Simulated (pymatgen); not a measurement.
# X-ray powder lines of In

In is tetragonal, space group I4/mmm (No. 139). The X-ray powder pattern was calculated from the crystal structure from 10° to 120° for Cu Kα₁ radiation (1.5406 Å) (kinematic theory, neutral, spherical atoms, a B factor of 0.5 Å²). Lines under 1 % of the strongest are left out.

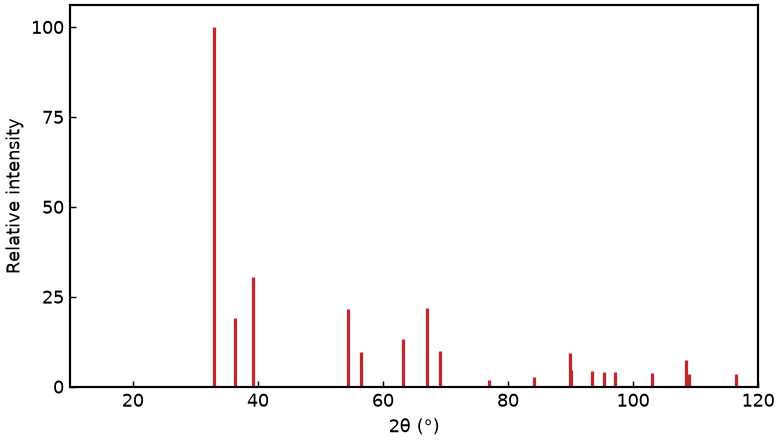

**Which spacing of lattice planes gives the strongest line?** d = λ / (2 sin θ) = 1.5406 / (2 × sin 16.470°) = 2.717 Å; the planes are (101).

**Where would the line at 39.16° stand with Mo Kα radiation (0.71073 Å)?** The spacing stays at 2.299 Å, so sin θ = 0.71073 / (2 × 2.299) = 0.1546 and 2θ = 17.8°.

**(110) stands at 39.16° and (002) at 36.29°. What are a and c of this tetragonal cell?** (110) gives a = d√(h² + k²) = 2.299 × 1.414 = 3.25 Å; (002) gives c = 2d = 2 × 2.474 = 4.95 Å.

Measured cost: 2.9 s on 1 thread of Arm Neoverse N1, shared host (pymatgen, X-ray powder pattern, In).
